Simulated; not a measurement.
**Si24H8Cl4O3: geometry relaxation (part 3 of 4)**

The same run, continued: Si24H8Cl4O3 (slab, 39 atoms in the cell); DFT PBE+D3(BJ), scalar-relativistic, plane waves, PAW, no spin polarisation; cutoff 420 eV, 2×2×1 k-mesh, Gaussian smearing of 0.05 eV. The structure derives from an entry of the Crystallography Open Database. The input holds or restrains some coordinates. It belongs to a series of runs on one base structure; here: 1 O3 a cell, tilted, over a hollow Cl-Cl site.

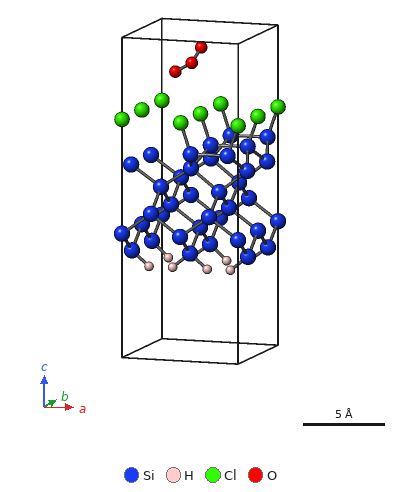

*The geometry at step 10 of the log (ball-and-stick view of the cell of the calculation, with the vacuum cut short, seen slightly off an axis).*

Output, continued:
```
  k-point 2: bands = ["-29.6258", "-22.8283", "-17.0759", "-16.9870", "-16.9489", "-16.8694", "-14.8183", "-12.6726", "-12.3257", "-11.8020", "-11.3470", "-10.7673", "-10.5768", "-10.5049", "-10.4854", "-10.3935", "-10.1877", "-10.1045", "-10.0835", "-9.9513", "-9.9454", "-9.9095", "-9.7706", "-8.4617", "-8.3884", "-8.3006", "-7.7565", "-7.6656", "-7.6002", "-7.5434", "-7.5417", "-7.2300", "-6.3002", "-6.2088", "-6.1046", "-5.9330", "-5.6823", "-5.6624", "-5.6411", "-5.3173", "-5.2702", "-5.1102", "-5.0815", "-5.0570", "-4.9671", "-4.8422", "-4.7840", "-4.7698", "-4.5160", "-4.3877", "-4.3803", "-4.3738", "-4.3382", "-4.3074", "-4.2056", "-4.1164", "-4.0275", "-3.9057", "-3.8797", "-3.8162", "-3.5362", "-3.4749", "-3.3115", "-3.2468", "-3.2072", "-3.1585", "-3.1414", "-3.1076", "-2.9067", "-2.7066", "-2.6879", "-2.4587", "-2.3835", "-1.8798", "-1.6194", "-1.4977", "-0.3135", "0.1741", "0.3625", "0.4045", "0.5541", "0.5970", "0.6827", "0.8077", "0.8797", "1.0447", "1.1400", "1.2524", "1.3697", "1.5859", "1.8172", "1.8261", "1.9165", "2.2362", "2.3481", "2.3752", "2.4368", "2.5229", "2.7672", "2.8885", "2.9150", "2.9557", "3.0177", "3.1680", "3.3280", "3.3322", "3.3611", "3.5087", "3.6642", "3.7288", "3.7439", "4.1017", "4.3060", "4.3273"]
  k-point 3: bands = ["-29.6258", "-22.8283", "-17.0252", "-17.0014", "-16.9378", "-16.9199", "-14.8183", "-12.1352", "-12.1323", "-11.8025", "-11.8014", "-11.3065", "-11.3041", "-10.8825", "-10.8812", "-10.1869", "-10.1085", "-10.0636", "-10.0463", "-9.7744", "-9.6864", "-9.6846", "-8.7826", "-8.7766", "-8.4761", "-8.4714", "-7.6116", "-7.6091", "-7.2835", "-7.2767", "-6.2879", "-6.2814", "-6.2744", "-6.2700", "-6.0316", "-6.0179", "-5.6633", "-5.6614", "-5.4475", "-5.4450", "-5.3173", "-5.3133", "-5.0568", "-5.0480", "-4.9804", "-4.9793", "-4.8793", "-4.8669", "-4.7234", "-4.7173", "-4.6962", "-4.6801", "-4.5068", "-4.3344", "-4.3054", "-4.2897", "-4.2766", "-4.1081", "-4.1030", "-3.8083", "-3.8032", "-3.6841", "-3.6795", "-3.5955", "-3.5898", "-3.4672", "-3.2759", "-3.1647", "-3.1558", "-2.7566", "-2.7507", "-2.6902", "-2.6839", "-2.4193", "-2.4159", "-1.4974", "0.4450", "0.4460", "0.5127", "0.5190", "1.1471", "1.1556", "1.4594", "1.4656", "1.7029", "1.7082", "1.7950", "1.7982", "2.0806", "2.0881", "2.4469", "2.4567", "2.5716", "2.5747", "2.6753", "2.6779", "2.9032", "2.9062", "3.0764", "3.0794", "3.2507", "3.2599", "3.5089", "3.5105", "3.5798", "3.5804", "3.6136", "3.6223", "3.7120", "3.7187", "3.9692", "3.9732", "4.0301", "4.0327"]
--- Relaxed structure (24 steps of the walk, 22 accepted, 0 SCFs on fresh bases) ---
  F+E_penalty+E_count = -21407.51845160 eV   max|allowed force component| = 1.868e-2 eV/Å
  atoms:
    - { symbol: Si, position: [0.5, 0.25, 0.30041496719999994] }
    - { symbol: Si, position: [0.5, 0.75, 0.30041496719999994] }
    - { symbol: Si, position: [0.0, 0.25, 0.30041496719999994] }
    - { symbol: Si, position: [0.0, 0.75, 0.30041496719999994] }
    - { symbol: Si, position: [0.5, 0.5, 0.34652058929999996] }
    - { symbol: Si, position: [0.5, 0.0, 0.34652058929999996] }
    - { symbol: Si, position: [0.0, 0.5, 0.34652058929999996] }
    - { symbol: Si, position: [0.0, 0.0, 0.34652058929999996] }
    - { symbol: Si, position: [0.75, 0.5, 0.3926262113] }
    - { symbol: Si, position: [0.75, 0.0, 0.3926262113] }
    - { symbol: Si, position: [0.25, 0.5, 0.3926262113] }
    - { symbol: Si, position: [0.25, 0.0, 0.3926262113] }
    - { symbol: Si, position: [0.7571851401795139, 0.7499937052376157, 0.4365967295214535] }
    - { symbol: Si, position: [0.7573514574477945, 0.24998647240571362, 0.43656116097282566] }
    - { symbol: Si, position: [0.2565573511702467, 0.7499982527544296, 0.4408279542679121] }
    - { symbol: Si, position: [0.256584120206862, 0.2499926419948909, 0.44080271436384505] }
    - { symbol: Si, position: [-0.0014015938651265483, 0.7500715202856002, 0.48523382505899254] }
    - { symbol: Si, position: [-0.0013227439745317276, 0.24993112843364101, 0.48522012213043936] }
    - { symbol: Si, position: [0.5148972715400228, 0.7501830415620551, 0.48511270953982183] }
    - { symbol: Si, position: [0.5150153124236052, 0.24992256446150807, 0.4850167975451229] }
    - { symbol: Si, position: [0.9152306369385804, 3.9986952925319775e-5, 0.5262672416459379] }
    - { symbol: Si, position: [0.9152577402901674, 0.4999478226421366, 0.5262120650820049] }
    - { symbol: Si, position: [0.597991479717862, 0.00013886413913507235, 0.5261712164111089] }
    - { symbol: Si, position: [0.5980532619645501, 0.4999416364680376, 0.5259987212939815] }
    - { symbol: H, position: [0.31141316518382783, 0.25000414857497255, 0.2871566699871592] }
    - { symbol: H, position: [0.3115174753530551, 0.7500219313956199, 0.2871039009316597] }
    - { symbol: H, position: [0.8104204521695385, 0.24997392138571953, 0.2883461609617982] }
    - { symbol: H, position: [0.8105187712712038, 0.7500547357213654, 0.28828817453251426] }
    - { symbol: H, position: [0.5906475295072106, 0.24997515503069548, 0.25561474044866206] }
    - { symbol: H, position: [0.5907889494740957, 0.750002812118597, 0.2556373305923518] }
    - { symbol: H, position: [0.0874638134136264, 0.24998344698475986, 0.25516508921317915] }
    - { symbol: H, position: [0.08758549128925844, 0.750020369914143, 0.25518648351644313] }
    - { symbol: Cl, position: [1.005535458720695, -0.0005333973943353104, 0.5924137499157979] }
    - { symbol: Cl, position: [1.004426365506956, 0.49999059173379096, 0.5925034016463412] }
    - { symbol: Cl, position: [0.5072500622655983, 0.001750081543681549, 0.5923713989715187] }
    - { symbol: Cl, position: [0.5074217662902536, 0.4989224001591012, 0.5922755747189374] }
    - { symbol: O, position: [0.4544852883015695, 0.8908940019085978, 0.6977868176105951] }
    - { symbol: O, position: [0.37595050963340365, 0.7451712385010169, 0.6933741526383317] }
    - { symbol: O, position: [0.2373122539899466, 0.7418046496071325, 0.669259729283794] }
```

Trajectory as extended XYZ (Å, eV, eV/Å), 6 of the 24 frames kept, from step=1 to step=24:
```
39
Lattice="7.6672 0.0000 0.0000 0.0000 7.6672 0.0000 0.0000 0.0000 29.3973" Properties=species:S:1:pos:R:3:forces:R:3 step=1 energy=-21406.27225
Si    3.8336    1.9168    8.8314   -0.0929  -0.0005   0.1746
Si    3.8336    5.7504    8.8314   -0.0931   0.0015   0.1748
Si    0.0000    1.9168    8.8314    0.0910  -0.0020   0.1750
Si    0.0000    5.7504    8.8314    0.0921   0.0022   0.1756
Si    3.8336    3.8336   10.1868    0.0477  -0.0020  -0.1317
Si    3.8336    0.0000   10.1868    0.0485   0.0002  -0.1312
Si    0.0000    3.8336   10.1868   -0.0462  -0.0021  -0.1295
Si    0.0000    0.0000   10.1868   -0.0476   0.0021  -0.1295
Si    5.7504    3.8336   11.5421   -0.0125   0.0072  -0.5223
Si    5.7504    0.0000   11.5421   -0.0072  -0.0055  -0.5257
Si    1.9168    3.8336   11.5421    0.0054   0.0031   0.4411
Si    1.9168    0.0000   11.5421    0.0036  -0.0022   0.4400
Si    5.7504    5.7504   12.8350    0.0105   0.0067   0.0036
Si    5.7504    1.9168   12.8350    0.0086  -0.0091   0.0035
Si    1.9168    5.7504   12.9541   -0.0055   0.0057  -0.0006
Si    1.9168    1.9168   12.9541   -0.0047  -0.0047  -0.0030
Si   -0.0612    5.7504   14.2603    0.0069  -0.0025   0.0048
Si   -0.0612    1.9168   14.2603    0.0008   0.0034  -0.0050
Si    3.8948    5.7504   14.2603   -0.0400  -0.0123  -0.0109
Si    3.8948    1.9168   14.2603   -0.0382   0.0147  -0.0307
Si    6.9674    0.0000   15.4615    0.0382   0.0126   0.0680
Si    6.9674    3.8336   15.4615    0.0392  -0.0142   0.0993
Si    4.5333    0.0000   15.4615    0.0365   0.0568   0.0151
Si    4.5333    3.8336   15.4615    0.0099  -0.0299   0.0909
H     2.6944    1.9168    7.8933   -0.0008   0.0002  -0.0003
H     2.6944    5.7504    7.8933   -0.0012  -0.0005  -0.0007
H     6.5163    1.9168    7.9098   -0.0033   0.0004  -0.0031
H     6.5163    5.7504    7.9098   -0.0030  -0.0003  -0.0032
H     4.9845    1.9168    7.9098    0.0031   0.0001  -0.0033
H     4.9845    5.7504    7.9098    0.0029  -0.0005  -0.0033
H     1.1392    1.9168    7.8933    0.0014   0.0007   0.0006
H     1.1392    5.7504    7.8933    0.0015  -0.0008  -0.0005
Cl    7.6534    0.0000   17.4141   -0.1634   0.1354  -0.1141
Cl    7.6534    3.8336   17.4141   -0.2030  -0.1667  -0.1390
Cl    3.8474    0.0000   17.4141    0.9584   1.6282  -1.1589
Cl    3.8474    3.8336   17.4141    0.5545  -0.8371  -0.5540
O     3.0967    6.1895   20.0061   -0.5548  -0.3482  -1.6029
O     3.0180    5.9207   18.6753    0.8630  -0.4062   3.0731
O     1.9168    5.7504   18.1441   -1.5055  -0.0335   0.2641
39
Lattice="7.6672 0.0000 0.0000 0.0000 7.6672 0.0000 0.0000 0.0000 29.3973" Properties=species:S:1:pos:R:3:forces:R:3 step=6 energy=-21407.28017
Si    3.8336    1.9168    8.8314   -0.0884  -0.0010   0.1738
Si    3.8336    5.7504    8.8314   -0.1032   0.0012   0.1702
Si    0.0000    1.9168    8.8314    0.0838  -0.0002   0.1786
Si    0.0000    5.7504    8.8314    0.0880   0.0023   0.1630
Si    3.8336    3.8336   10.1868    0.0565   0.0090  -0.1371
Si    3.8336    0.0000   10.1868    0.0565  -0.0128  -0.1350
Si    0.0000    3.8336   10.1868   -0.0422   0.0261  -0.1345
Si    0.0000    0.0000   10.1868   -0.0435  -0.0264  -0.1357
Si    5.7504    3.8336   11.5421    0.0091   0.0877  -0.5635
Si    5.7504    0.0000   11.5421    0.0137  -0.0886  -0.5631
Si    1.9168    3.8336   11.5421    0.0172   0.0349   0.3762
Si    1.9168    0.0000   11.5421    0.0079  -0.0356   0.3752
Si    5.7501    5.7501   12.8432   -0.0029   0.0045  -0.0051
Si    5.7648    1.9168   12.8187    0.0072  -0.0090   0.0133
Si    1.9205    5.7503   12.9537    0.0047   0.0025   0.0057
Si    1.9252    1.9167   12.9391   -0.0026  -0.0047   0.0094
Si   -0.0511    5.7466   14.2619   -0.0139   0.0010  -0.0109
Si   -0.0464    1.9163   14.2386   -0.0159   0.0046  -0.0004
Si    3.8893    5.7508   14.2735    0.0169  -0.0044  -0.0452
Si    3.9057    1.9158   14.2256   -0.0097   0.0036   0.0367
Si    6.9798    0.0060   15.4417   -0.0029   0.0064   0.0271
Si    6.9698    3.8221   15.4442   -0.0038  -0.0119   0.0266
Si    4.5514    0.0122   15.4367    0.0031   0.0193   0.0371
Si    4.5434    3.8212   15.4366    0.0014  -0.0196   0.0151
H     2.6922    1.9163    7.8960   -0.0010   0.0001   0.0005
H     2.6874    5.7501    7.9020   -0.0011  -0.0005   0.0037
H     6.5144    1.9174    7.9118    0.0001   0.0002   0.0003
H     6.5097    5.7502    7.9178   -0.0013  -0.0007   0.0044
H     4.9822    1.9163    7.9064    0.0001   0.0001  -0.0002
H     4.9778    5.7509    7.9011   -0.0010  -0.0004  -0.0043
H     1.1385    1.9172    7.8925   -0.0004   0.0003  -0.0022
H     1.1320    5.7510    7.8841   -0.0017  -0.0011  -0.0024
Cl    7.6341    0.0450   17.4005    0.0056  -0.0148  -0.0129
Cl    7.5995    3.7559   17.4071    0.0049   0.0096  -0.0148
Cl    3.9223    0.1021   17.4048   -0.0054  -0.0142  -0.0336
Cl    3.8955    3.7528   17.3956   -0.0188   0.0229  -0.0066
O     2.8728    6.3341   20.7022    0.0692  -0.0336  -0.0454
O     2.7865    5.8162   19.5393   -0.1826   0.0743   0.2075
O     1.6267    5.7594   19.0037    0.0967  -0.0312   0.0288
39
Lattice="7.6672 0.0000 0.0000 0.0000 7.6672 0.0000 0.0000 0.0000 29.3973" Properties=species:S:1:pos:R:3:forces:R:3 step=10 energy=-21407.34805
Si    3.8336    1.9168    8.8314   -0.1149  -0.0003   0.1678
Si    3.8336    5.7504    8.8314   -0.2077   0.0031   0.1551
Si    0.0000    1.9168    8.8314    0.0691  -0.0045   0.1698
Si    0.0000    5.7504    8.8314   -0.0232   0.0075   0.1576
Si    3.8336    3.8336   10.1868    0.1272  -0.0037  -0.1241
Si    3.8336    0.0000   10.1868    0.1269  -0.0020  -0.1229
Si    0.0000    3.8336   10.1868    0.0289   0.0030  -0.1344
Si    0.0000    0.0000   10.1868    0.0249  -0.0086  -0.1329
Si    5.7504    3.8336   11.5421    0.0135   0.0307  -0.5339
Si    5.7504    0.0000   11.5421    0.0276  -0.0150  -0.5413
Si    1.9168    3.8336   11.5421   -0.0106   0.0082   0.4374
Si    1.9168    0.0000   11.5421   -0.0126  -0.0116   0.4305
Si    5.7563    5.7506   12.8358   -0.0036   0.0042   0.0058
Si    5.7628    1.9172   12.8300    0.0161  -0.0343   0.0035
Si    1.9168    5.7501   12.9584    0.0114   0.0046  -0.0116
Si    1.9177    1.9163   12.9548    0.0119  -0.0115  -0.0185
Si   -0.0582    5.7479   14.2673    0.0016   0.0081   0.0146
Si   -0.0559    1.9120   14.2644    0.0118   0.0194   0.0138
Si    3.8977    5.7491   14.2583    0.0232  -0.0097  -0.0141
Si    3.9021    1.9102   14.2421    0.0016   0.0121   0.0203
Si    6.9769   -0.0014   15.4782    0.0187  -0.0144  -0.0842
Si    6.9824    3.8282   15.4761    0.0170  -0.0133  -0.0847
Si    4.5445    0.0017   15.4515    0.0295  -0.0356   0.0206
Si    4.5530    3.8227   15.4361    0.0007   0.0386   0.0232
H     2.6821    1.9175    7.9087   -0.0027  -0.0003   0.0056
H     2.6395    5.7507    7.9646   -0.0001  -0.0017   0.0258
H     6.5038    1.9165    7.9256   -0.0001   0.0009   0.0037
H     6.4614    5.7508    7.9829    0.0034  -0.0017   0.0246
H     4.9719    1.9169    7.8935   -0.0011   0.0003  -0.0035
H     4.9278    5.7507    7.8396   -0.0161  -0.0012  -0.0114
H     1.1270    1.9160    7.8781   -0.0035   0.0017  -0.0044
H     1.0822    5.7523    7.8249   -0.0182  -0.0038  -0.0116
Cl    7.6697   -0.0038   17.4233   -0.0225   0.0053  -0.0154
Cl    7.6707    3.8156   17.4223   -0.0321   0.0090  -0.0375
Cl    3.8780    0.0112   17.4073   -0.0482   0.0069   0.0593
Cl    3.8760    3.8068   17.3841   -0.0671   0.0111   0.1382
O     2.9465    6.6305   21.0987   -0.2767   0.0375  -0.1784
O     2.6395    5.7271   20.2492    0.3278  -0.2822   0.0230
O     1.5315    5.8048   19.6217   -0.0329   0.2423   0.1625
39
Lattice="7.6672 0.0000 0.0000 0.0000 7.6672 0.0000 0.0000 0.0000 29.3973" Properties=species:S:1:pos:R:3:forces:R:3 step=15 energy=-21407.47259
Si    3.8336    1.9168    8.8314   -0.6199   0.0008   0.1487
Si    3.8336    5.7504    8.8314   -0.6684  -0.0015   0.0841
Si    0.0000    1.9168    8.8314   -0.4720   0.0008   0.1677
Si    0.0000    5.7504    8.8314   -0.5234  -0.0019   0.1038
Si    3.8336    3.8336   10.1868    0.6458  -0.0073  -0.1607
Si    3.8336    0.0000   10.1868    0.6457   0.0065  -0.1625
Si    0.0000    3.8336   10.1868    0.5403  -0.0024  -0.1722
Si    0.0000    0.0000   10.1868    0.5399   0.0012  -0.1743
Si    5.7504    3.8336   11.5421   -0.0154   0.0098  -0.5358
Si    5.7504    0.0000   11.5421   -0.0132  -0.0062  -0.5414
Si    1.9168    3.8336   11.5421   -0.0036   0.0031   0.4124
Si    1.9168    0.0000   11.5421   -0.0021  -0.0045   0.4090
Si    5.7800    5.7507   12.8359    0.0251  -0.0028  -0.0001
Si    5.7873    1.9167   12.8340    0.0247  -0.0038   0.0004
Si    1.9451    5.7504   12.9589    0.0261  -0.0010   0.0118
Si    1.9479    1.9165   12.9579    0.0227  -0.0007   0.0094
Si   -0.0338    5.7505   14.2629    0.0028   0.0047  -0.0028
Si   -0.0295    1.9150   14.2648    0.0013   0.0038  -0.0119
Si    3.9238    5.7499   14.2647    0.0046  -0.0026  -0.0191
Si    3.9287    1.9147   14.2570   -0.0049   0.0000   0.0044
Si    6.9968   -0.0003   15.4712   -0.0019  -0.0037   0.0144
Si    6.9998    3.8326   15.4682   -0.0041  -0.0048   0.0137
Si    4.5631    0.0003   15.4683    0.0003  -0.0088   0.0308
Si    4.5672    3.8300   15.4630    0.0019   0.0138   0.0029
H     2.4536    1.9171    8.2841    0.0079  -0.0004   0.0394
H     2.4270    5.7497    8.3388    0.0377   0.0008   0.0433
H     6.2770    1.9171    8.3121    0.0242  -0.0005   0.0449
H     6.2517    5.7497    8.3674    0.0497   0.0008   0.0469
H     4.6694    1.9172    7.5996   -0.0547  -0.0004   0.0226
H     4.6219    5.7495    7.5614   -0.0885   0.0008   0.0966
H     0.8186    1.9172    7.5871   -0.0585  -0.0003   0.0260
H     0.7702    5.7491    7.5494   -0.0919   0.0012   0.1002
Cl    7.6822   -0.0013   17.4181    0.0004  -0.0007  -0.0079
Cl    7.6824    3.8348   17.4167   -0.0014   0.0017  -0.0095
Cl    3.8675    0.0057   17.4169    0.0085   0.0046  -0.0227
Cl    3.8753    3.8255   17.4112   -0.0036  -0.0023   0.0070
O     3.1653    6.7331   20.9533   -0.2927  -0.8343  -0.2786
O     2.6327    5.6303   20.5077    0.0944   0.9817   0.0827
O     1.6641    5.7489   19.6816    0.2167  -0.1453   0.1764
39
Lattice="7.6672 0.0000 0.0000 0.0000 7.6672 0.0000 0.0000 0.0000 29.3973" Properties=species:S:1:pos:R:3:forces:R:3 step=19 energy=-21407.51497
Si    3.8336    1.9168    8.8314   -0.7893   0.0016   0.2329
Si    3.8336    5.7504    8.8314   -0.7867  -0.0013   0.2422
Si    0.0000    1.9168    8.8314   -0.6468   0.0018   0.2629
Si    0.0000    5.7504    8.8314   -0.6465  -0.0014   0.2746
Si    3.8336    3.8336   10.1868    0.7411  -0.0005  -0.1824
Si    3.8336    0.0000   10.1868    0.7371  -0.0004  -0.1835
Si    0.0000    3.8336   10.1868    0.6341   0.0002  -0.1990
Si    0.0000    0.0000   10.1868    0.6349  -0.0007  -0.2017
Si    5.7504    3.8336   11.5421    0.0177  -0.0011  -0.5467
Si    5.7504    0.0000   11.5421    0.0218   0.0018  -0.5516
Si    1.9168    3.8336   11.5421    0.0375   0.0001   0.4077
Si    1.9168    0.0000   11.5421    0.0351  -0.0010   0.4055
Si    5.8074    5.7506   12.8342   -0.0071  -0.0011   0.0003
Si    5.8077    1.9166   12.8348   -0.0065  -0.0007  -0.0025
Si    1.9682    5.7505   12.9587   -0.0032  -0.0009   0.0035
Si    1.9682    1.9166   12.9586   -0.0038   0.0007   0.0023
Si   -0.0096    5.7501   14.2644    0.0015   0.0016  -0.0008
Si   -0.0091    1.9155   14.2649    0.0012   0.0002  -0.0013
Si    3.9491    5.7519   14.2598   -0.0009   0.0007  -0.0012
Si    3.9489    1.9153   14.2597   -0.0001  -0.0003   0.0005
Si    7.0170   -0.0007   15.4706   -0.0029   0.0002  -0.0066
Si    7.0167    3.8326   15.4687   -0.0026   0.0017  -0.0037
Si    4.5844   -0.0001   15.4698    0.0119  -0.0040  -0.0019
Si    4.5847    3.8335   15.4623    0.0044   0.0018   0.0003
H     2.3851    1.9181    8.4471    0.0164  -0.0018  -0.0022
H     2.3875    5.7492    8.4413    0.0144   0.0016  -0.0017
H     6.2112    1.9172    8.4818    0.0164  -0.0005  -0.0031
H     6.2136    5.7501    8.4754    0.0147   0.0003  -0.0010
H     4.5268    1.9165    7.5121   -0.0141   0.0000   0.0183
H     4.5325    5.7506    7.5161   -0.0108  -0.0001   0.0069
H     0.6693    1.9181    7.4990   -0.0169  -0.0013   0.0222
H     0.6745    5.7493    7.5028   -0.0099   0.0010   0.0072
Cl    7.7082   -0.0049   17.4151    0.0046   0.0025   0.0067
Cl    7.6966    3.8377   17.4181    0.0047  -0.0046   0.0035
Cl    3.8991    0.0031   17.4196   -0.0096   0.0073   0.0023
Cl    3.8913    3.8322   17.4108   -0.0038  -0.0064   0.0033
O     3.3513    6.7843   20.7209   -0.0480  -0.0727  -0.0463
O     2.7607    5.6783   20.4730    0.0067   0.0616  -0.0078
O     1.7850    5.6947   19.6466    0.0532   0.0138   0.0419
```

Timing: the PBE+D3(BJ) relaxation behind this (39 atoms in its input) took 8.9 min of wall time on 4 threads of Intel Xeon Platinum 8488C (Sapphire Rapids), with a peak memory of 4.3 GiB. Launch command: `dft run input.yaml --threads 4 --pin off --max-ram 10240MiB --backend cpu --events-out ev --progress --plain --runs-dir out`. The host was shared, and the program was a development build.
